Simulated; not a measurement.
# C_Li in LiF (Fm-3m), charge +2, part 2 of 2

Aim: the structure, spin and electronic states of C_Li in LiF (Fm-3m) with charge +2. The model is a cell of 54 host atoms with 1 Li taken out and 1 C put in.

Plane-wave PAW DFT, PBEsol; relaxation and single points of a defect supercell at fixed charge in a uniform background.

So far: The starting structure; Geometry, PBEsol.

## (2) Geometry, PBEsol (continued)

Level of this step: plane-wave PAW DFT, PBEsol; relaxation of all atoms of a defect supercell at fixed charge in a uniform background; PAW set soft_1.

Step by step:

```csv
step,energy less that of the first step (eV),largest force component (eV/Å)
1,0.0000,1.2400
2,-0.6246,1.4244
3,-2.2177,1.0652
4,-2.3455,1.0501
5,-3.0884,1.7866
6,-3.5767,2.5089
7,-3.9984,1.2145
8,-4.5430,0.2406
9,-4.5810,0.0625
10,-4.5862,0.0115
```

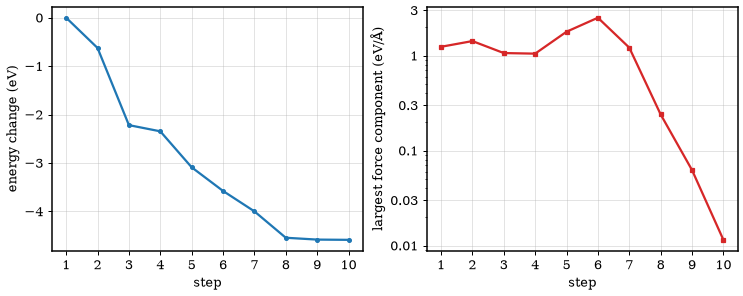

Energy and largest force along the relaxation.

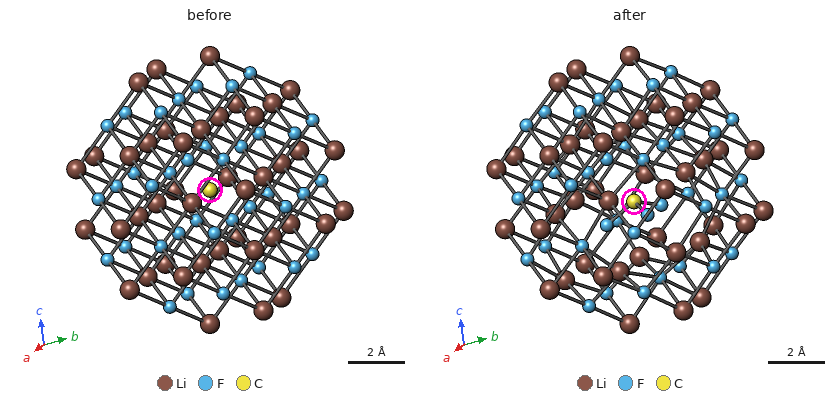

Before and after: the atoms that start within 5 Å of the centre. C51, which moves most, is ringed if it is among them.

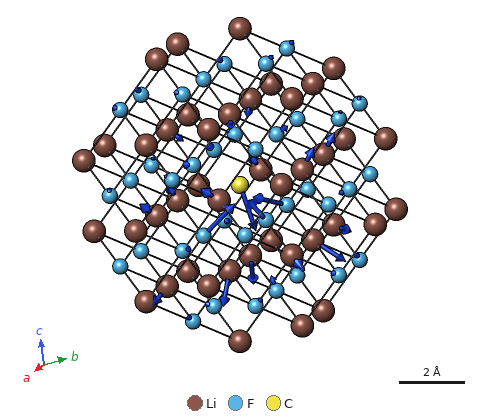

Displacements in the relaxation from the typed sites near the centre, exaggerated, the mean shift taken out; the longest in the cell stands for 0.45 Å.

The atoms that moved most (Å, from the sites as typed, ahead of the random displacement, the mean shift of all atoms taken out):

```csv
atom,dx,dy,dz,length
C51,-0.257,-0.258,0.256,0.446
F50,-0.044,-0.044,-0.426,0.431
F44,0.425,-0.045,0.043,0.430
F32,-0.044,0.424,0.044,0.429
Li49,-0.229,-0.229,-0.027,0.325
Li37,0.024,-0.229,0.229,0.324
Li13,-0.229,0.024,0.229,0.324
Li39,0.176,0.015,-0.023,0.178
```

The largest force component ends at 0.0115 eV/Å, within the tolerance of 0.02 eV/Å. The energy fell by 4.59 eV, counted from the randomly displaced start.

Neighbours of C51 at the end:

```csv
atom,distance (Å)
F50,1.355
F44,1.355
F32,1.355
F28,2.374
F34,2.375
F46,2.376
Li37,2.807
Li49,2.807
Li13,2.808
```

Among the atoms that came to bonding distance: F32–C51 1.35 Å (from 2.00); F44–C51 1.35 Å (from 2.00); F50–C51 1.35 Å (from 2.00).

## (3) Levels and charges at this geometry

The relaxed structure is kept and the sampling changed to a 2×2×2 shifted mesh. This run also reports how far each state near the gap is spread, and the spin density at the nuclei.

The sampling is now a 2×2×2 shifted mesh.

qp2_M1.point/input.yaml

```yaml
crystal:
  checkpoint: "../qp2_M1.relax.run"
  host: checkpoint
total_charge: 2
basis:
  ecutwfc: 420
  xc_grid: 2
hamiltonian:
  xc: pbesol
  pseudopotentials: { kind: paw, paw: { folder: soft_1 }, xc_functional: pbe }
kpoints:
  mp_grid: { grid: [2, 2, 2], shift: [0.5, 0.5, 0.5] }
magnetization:
  spin_polarized: true
  initial_magnetization: 1
  spin_locking: { lock_magnetization: hard }
scf:
  occupations: { method: fermi_dirac, width: 0.01 }
  max_iter: 60
output:
  forces: true
  eigenvalues: true
  charged_corrections:
    epsilon: 2.09
    static_epsilon: 9.46
    defect_position: [0.666667, 0.666667, 0.333333]
  eigenstates: { localisation: true }
  populations: true
  efg: {}
  band_densities: [{ bands: [v1, v1] }, { bands: [c1, c1] }]
  write_density: true
  write_potential: true
  volumetric_format: npy
  elf: true
checkpoint:
  read: "../qp2_M1.relax.run"
  write: "../qp2_M1.point.run"
  compress: false
  write_wavefunctions: false
  write_every: 100000
```

The run is started by

```sh
> dft run input.yaml --threads 4 --pin off --max-ram 7536MiB --backend cpu --events-out ev --progress --plain --runs-dir out
```

Numbers of over 12 decimals in the logs are rounded to 6 here.

Output:

```text
[...]
crystal.checkpoint: the structure is that of <dir>, a `relax` run, at its step 10: its result, under pbesol at a charge of 2 e; 54 atoms read, 0 with a starting moment; crystal.structure_sha256 for this input is
[...]
Crystal: 54 atoms, lattice volume = 434.138 Å³
Basis set: ecut = 420 eV, 8441 PW (Γ), exchange–correlation on 120×120×120 points (8 copies of the dense FFT grid, shifted against one another)
Bands: 189, of which v1, the nominal top of the filled ones, is band 135 counted from 1 (134 counted from 0)
Symmetry: 1 space group operations
[...]
k-points: 4 of 8 (time reversal used)
[...]
Stability of the state it starts from, as read at its close in the collinear treatment: not read negative (Ritz values of 1 − χ₀K, real part plus size of imaginary part, from 1.0 to 1.1, by its mixing steps under no symmetry); [...]
Starting moments: Σ|m| = 1 μB on 54 of 54 sites; this step starts from the density that it was given
[...]
iter 1 solved again at ethr=7.51e-7 eV; its pass at ethr=3.10e-3 eV (dr2=2.02e-3 eV) is discarded
[...]
SCF iter   6: F=-27219.951498 eV  HF=-27219.951498 eV  |F-HF|=9.34e-9  |Δ(HF+E_count)|=   4.17e-8  Δρ=1.30e-6 (↑1.28e-6 ↓1.30e-6)  dr2=2.63e-8  dr2_m=3.71e-10  M=1.000 μB ∫|m|=1.044 μB  ethr=3.72e-11  ⟨swp⟩=12.5  Hψ=8826  notcnv=0
SCF 1 converged in 6 iterations: F = -27219.951498 eV  dr2 = 2.63e-8
[...]
SCF converged after 6 iterations
[...]
Magnetization: 1.0000 μB (135.0000 up, 134.0000 down)
Absolute magnetization: 1.0447 μB (∫|ρ↑−ρ↓|, with the PAW one-centre terms)
[...]
Per-site moments (μB) at R_I (Å): [(6.072514877138191e-5, 0.764235), (1.4081604485214198e-5, 0.826909), (-9.370613476724883e-7, 0.826909), [... 51 left out ...]
Free energy (F): -27219.951498 eV
[...]
Internal energy: -27219.951498 eV  (E = F + TS)
E sigma→0 (E₀):  -27219.951498 eV
Fermi energy:    3.895391 (↑ 6.206655, ↓ 3.093595) eV
[...]
--- Forces (eV/Å), atoms counted from 1 ---
  atom   1  Li    -0.00101914    -0.00172696    -0.00746165
  atom   2  F     -0.00058688    -0.00044601     0.00262554
  [... 25 atoms left out ...]
  atom  28  F      0.01234335     0.01116633     0.01413702
  [... 3 atoms left out ...]
  atom  32  F      0.00870417    -0.04463524    -0.01078531
  [... 1 atom left out ...]
  atom  34  F     -0.01106803    -0.00339316    -0.01026647
  atom  35  Li     0.00138487    -0.00213545    -0.00307147
  [... 8 atoms left out ...]
  atom  44  F     -0.04676775     0.00980916    -0.01196704
  [... 1 atom left out ...]
  atom  46  F     -0.00360426    -0.01007797    -0.01056631
  atom  47  Li    -0.00315899     0.00086886    -0.00057185
  [... 2 atoms left out ...]
  atom  50  F      0.01337923     0.00937158     0.05108190
  atom  51  C      0.01535667     0.01899110    -0.01479993
  [... 1 atom left out ...]
  atom  53  Li     0.00457263     0.00659299     0.00478742
  [... 1 atom left out ...]
  max |Σ_I F_I| component: 1.27e-4 eV/Å
--- PAW observables at the nuclei: V_zz in 10²¹ V/m², potentials from the cell's mean, atoms counted from 1 ---
  [... 54 lines on atoms farther from the defect left out ...]
  atom  28  F  V_zz =    +0.705809   η = 0.0865   by run symmetry: allowed
            electrostatic potential = -735.113149 V   contact ρ = 3115.293322 e/Å³   contact ρ_s (e/Å³): all electrons +0.235319, valence +0.336248
  [... 6 lines on atoms farther from the defect left out ...]
  atom  32  F  V_zz =   +25.130145   η = 0.0223   by run symmetry: allowed
[...]
atom  34  F  V_zz =    +0.699409   η = 0.0795   by run symmetry: allowed
[...]
atom  35  Li V_zz =    +0.050503   η = 0.2084   by run symmetry: allowed
[...]
atom  44  F  V_zz =   +25.131093   η = 0.0224   by run symmetry: allowed
[...]
atom  46  F  V_zz =    +0.694518   η = 0.0771   by run symmetry: allowed
[...]
atom  47  Li V_zz =    +0.050629   η = 0.2156   by run symmetry: allowed
[...]
atom  50  F  V_zz =   +25.137268   η = 0.0228   by run symmetry: allowed
[...]
atom  51  C  V_zz =    -5.190269   η = 0.0003   by run symmetry: allowed
[...]
atom  53  Li V_zz =    +0.050496   η = 0.1823   by run symmetry: allowed
[...]
--- Charged-cell corrections in eV (Makov–Payne, q = +2.000 e, ε = 2.090 of the electrons, 9.460 with the ions) ---
[...]
E_corr1          = +5.256127  (monopole, q²α_M/2εL)
  F Makov-Payne    = n/a  (the rows are of the electrons' constant alone; dft place-levels tells what screens the charge)
[...]
--- Band table (eV; the first three rows and the last of 8) ---
[...]
[... further k-points left out ...]
--- Löwdin populations: 54 sites ---
  site symbol       q [e]    m [muB]
     0     Li      2.2077     0.0004
     1      F      7.7093     0.0001
  [... 25 atoms left out ...]
    27      F      7.6856     0.0449
  [... 3 atoms left out ...]
    31      F      7.1860     0.0402
  [... 1 atom left out ...]
    33      F      7.6858     0.0447
    34     Li      2.2160    -0.0001
  [... 8 atoms left out ...]
    43      F      7.1859     0.0402
  [... 1 atom left out ...]
    45      F      7.6859     0.0446
    46     Li      2.2160    -0.0001
  [... 2 atoms left out ...]
    49      F      7.1858     0.0402
    50      C      3.2186     0.7095
  [... 1 atom left out ...]
    52     Li      2.2160    -0.0001
  [... 1 atom left out ...]
  spilling = 0.005892 (of n_electrons = 269.000000)
--- Band densities, each state counted as filled ---
  window                                       electrons  max residual (eV)  cut levels
  bands: [v1, v1]                    1.000000 + 1.000000             2.5e-4           0
  bands: [c1, c1]                    1.000000 + 1.000000             2.6e-4           0
```

Elapsed: 52 s, on 4 threads of Arm Neoverse V1, shared host; peak memory 1.9 GiB.

The column dr2 measures how far the density is from self-consistency, as an energy; F and HF (Harris–Foulkes) agree once it is small.

Under PBEsol at a 2×2×2 shifted mesh the largest force component on this structure is 0.05 eV/Å.

States next to the filling edge at the first k-point, on the run's own zero (eigenstates.tsv). The participation number counts the atoms that a state is spread over, of 54; bands count from 0.

```csv
spin,band,energy (eV),occupation,participation,largest share on,share
down,128,1.114,1.00,16.2,F2,0.15
down,129,1.115,1.00,17.8,F40,0.12
down,130,1.131,1.00,11.3,F14,0.20
down,131,1.132,1.00,11.8,F52,0.19
down,132,1.192,1.00,18.9,F30,0.13
down,133,1.237,1.00,13.8,F46,0.13
down,134,4.943,0.00,2.8,C51,0.58
down,135,9.703,0.00,22.8,C51,0.11
down,136,10.448,0.00,12.0,C51,0.21
down,137,10.618,0.00,10.2,C51,0.25
down,138,11.375,0.00,32.0,C51,0.11
up,129,1.106,1.00,15.0,F2,0.15
up,130,1.128,1.00,12.3,F52,0.19
up,131,1.129,1.00,10.3,F38,0.19
up,132,1.181,1.00,21.4,F30,0.10
up,133,1.207,1.00,17.3,F46,0.09
up,134,2.797,1.00,3.8,C51,0.48
up,135,9.565,0.00,19.4,C51,0.14
up,136,10.061,0.00,7.5,C51,0.30
up,137,10.144,0.00,6.1,C51,0.36
up,138,11.286,0.00,27.9,C51,0.13
up,139,11.612,0.00,44.4,C51,0.05
```

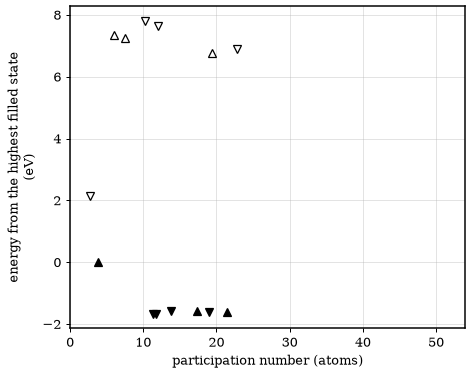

States next to the filling edge at the first k-point: energy against spread. Filled marks are occupied, open marks empty; triangles up and down are the spins.

Under PBEsol at the first k-point of a 2×2×2 shifted mesh, the highest filled state is spin up, spread over 4 of 54 atoms, and the lowest empty one, 2.15 eV above it, is spin down, spread over 3 of 54 atoms.

Valence electrons by atom (Löwdin), nearest atoms first, with the excess over far atoms of the same element, which can also hold differences between inequivalent host sites (the log counts sites from 0):

```csv
atom,distance from the centre (Å),electrons,excess
C51,0.45,3.219,-
F50,1.57,7.186,-0.530
F44,1.58,7.186,-0.530
F32,1.59,7.186,-0.530
F46,2.08,7.686,-0.030
F34,2.09,7.686,-0.030
F28,2.11,7.686,-0.030
Li53,2.71,2.216,0.002
```

The largest moments in the atoms' spheres: C51 0.31, F28 0.05, F34 0.05, F46 0.05, F32 0.04, F44 0.04 μB.

Isotropic hyperfine couplings from the contact spin densities (Fermi contact term with core polarisation, no dipolar part), the largest:

```csv
atom,isotope,distance from the centre (Å),contact spin density (e/Å³),A (MHz)
C51,13C,0.45,6.81,1133.8
F32,19F,1.59,0.422,263.3
F44,19F,1.58,0.422,263.1
F50,19F,1.57,0.422,263.0
F28,19F,2.11,0.235,146.7
F34,19F,2.09,0.234,146.2
F46,19F,2.08,0.233,145.5
F54,19F,3.36,0.0233,14.5
F22,19F,4.49,0.00447,2.8
F10,19F,4.48,0.00446,2.8
```

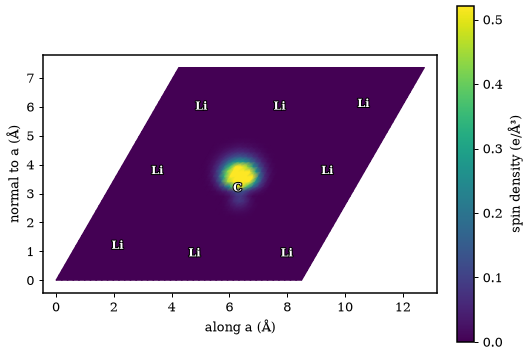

Spin density in the ac plane at fractional y = 0.667, through the centre, with atoms of Li and C within 0.45 Å of it.

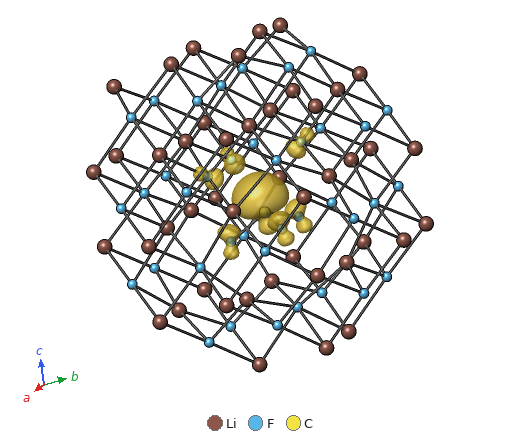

Surface of spin density = 0.069 e/Å³, which holds about 70 % of the integral of its size. Atoms within 5.5 Å of the centre are drawn.

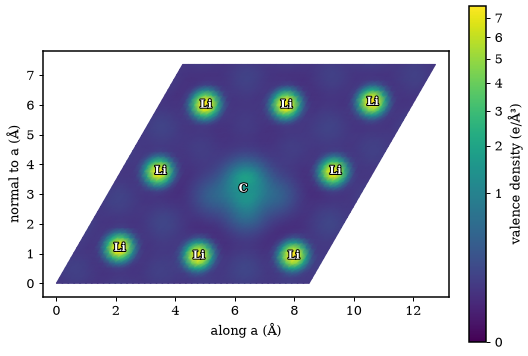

Valence density in the ac plane at fractional y = 0.667, through the centre, with atoms of Li and C within 0.45 Å of it. It is the smooth field of the valence electrons, not physical close to the nuclei. The colour scale is stretched toward low values.

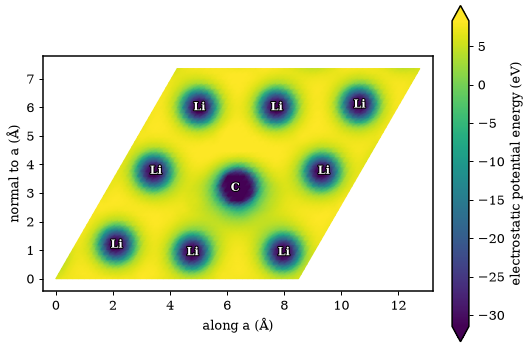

Electrostatic potential energy in the ac plane at fractional y = 0.667, through the centre, with atoms of Li and C within 0.45 Å of it. With pseudopotentials it is smooth inside the atoms' cores, unlike the true potential.

From the caveats of place-levels on the PBEsol run of this state at a 2×2×2 shifted mesh, each cut to its opening words:

- charge +2 (1 μB): it parts from the run at its places by a charge that spreads by about 1.5 Å along one vector (1.2 Å or more is wide), by its potential at epsilon 2.09, taken [...]
- charge +2 (1 μB): its alignment with the host at atomic sites is doubtful: the cell is too small to show whether the defect's potential has decayed: take a larger one

## (4) Results

```
charge                                                                 : +2
total moment                                                           : 1.00 μB, locked in the input
energy gained in the first finished relaxation of this state as set up : 4.59 eV, from the randomly displaced start
largest displacement from the ideal sites                              : 0.45 Å
neighbours of C51                                                      : F 1.35, F 1.35, F 1.35, F 2.37, F 2.37, F 2.38 Å
correction by place-levels, image charge and alignment (PBEsol)        : 1.39 eV
move of C51 off its site                                               : 0.45 Å
highest filled state at the first k-point                              : spin up, spread over 4 of 54 atoms
lowest empty state at the first k-point                                : 2.15 eV above it, spin down, spread over 3 of 54 atoms
largest contact hyperfine coupling                                     : 1134 MHz (13C, C51)
```

What this shows: At charge +2 the cell relaxes by 4.59 eV from its start (a figure that depends in part on that start) in its first finished relaxation; after the last one (PBEsol) atoms stand up to 0.45 Å from the ideal sites; at the first k-point the highest filled state is spread over 4 of 54 atoms and the lowest empty one lies 2.15 eV above it. place-levels (PBEsol) holds charge +2 at 1 μB, and puts (+2/+1) at 2.26 eV above the valence top, with a gap of 9.06 eV. The energy fell by 4.586 eV from the randomly displaced start; against the sites as typed, C51 ends farthest off, by 0.45 Å, once the mean shift is taken out. Against a neutral run at the same places, place-levels reads the difference in charge as wide (1.46 Å where it is widest against the cell, wide from 1.20 Å); the carrier so read can be that of either run. Limits: the images are only 8.5 Å apart; PBEsol makes the gap too small and tends to spread out bound carriers.

[Logs are printed without paths, hosts, clocks, repeated set-up lines and the standing remarks that a program may print on its own settings, such as how far it seeks lower states.]

[Hosts, paths, dates, database ids (printed as entryN), source tags and the programs' standing remarks are cut or masked in the printed files.]

[A defect's name tells the site on which it was built; relaxed atoms can leave that site.]

[For some hosts the program warned that the k-mesh of the response run may be too coarse for force constants and the static dielectric constant; such warnings are not shown here.]
